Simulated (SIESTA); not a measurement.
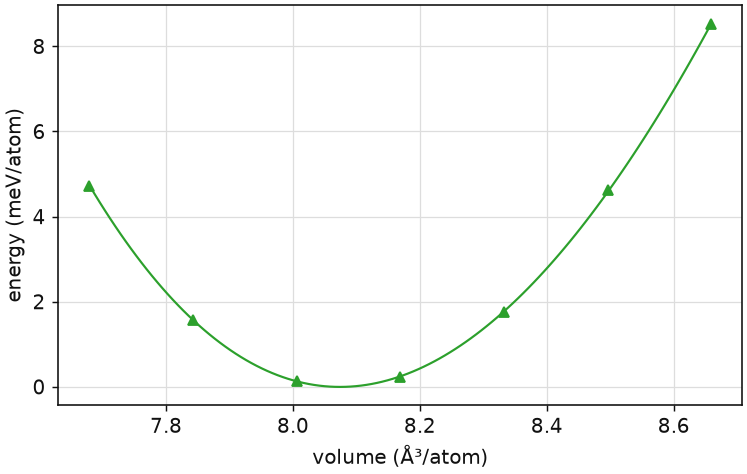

Plotted: energy against volume for LiF, space group Fm-3m (No. 225).

Starting cell:
```yaml
crystal:
  lattice:
    - [0.00000, 2.01400, 2.01400]
    - [2.01400, 0.00000, 2.01400]
    - [2.01400, 2.01400, 0.00000]
  atoms:
    - { symbol: F, position: [0.50000, 0.50000, 0.50000] }
    - { symbol: Li, position: [0.00000, 0.00000, 0.00000] }
```

Computed with SIESTA 5.4.2: DFT in numerical atomic orbitals with pseudopotentials, no spin polarisation; energies at scaled volumes of the given cell, shape and fractions fixed, counted from the fit's minimum, third-order Birch-Murnaghan fit. Level: PBEsol.

k mesh 11×11×11; occupations Fermi–Dirac; smearing width 0.05 eV; potentials PseudoDojo 0.4 standard, converted to PSML, two zetas on semicore shells; program settings basis DZP, mesh cutoff 800 Ry.

This calculation gives: equilibrium volume 8.07 Å³/atom and bulk modulus 72.4 GPa.

Now F is replaced by Cl on all its sites, which gives LiCl in the same structure. The second calculation uses k mesh 9×9×9. What happens?

The equilibrium volume rises from 8.07 to 16.38 Å³/atom (+103 %) and the bulk modulus falls from 72.4 to 33.6 GPa (−54 %).

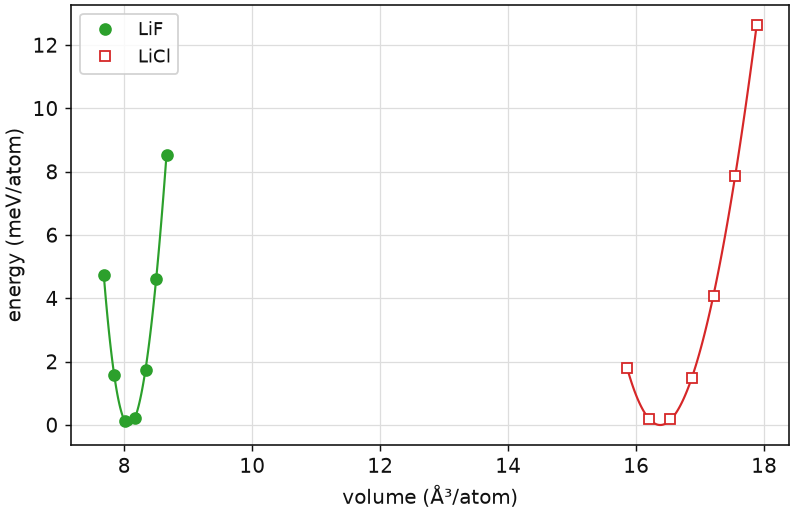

The two results together.

For both, limits of the calculation: mulliken charges of long orbitals.

V0 and the bulk modulus come from third-order Birch–Murnaghan fits.

Run times: of two timed runs behind this (PBEsol equation of state; inputs of 2 atoms), the shorter needed 2.6 min of wall time and the longer 3.6 min, on one thread of Arm Neoverse V2 or Intel Xeon 6975P-C (Granite Rapids). The hosts were shared with other jobs, which can slow a run.
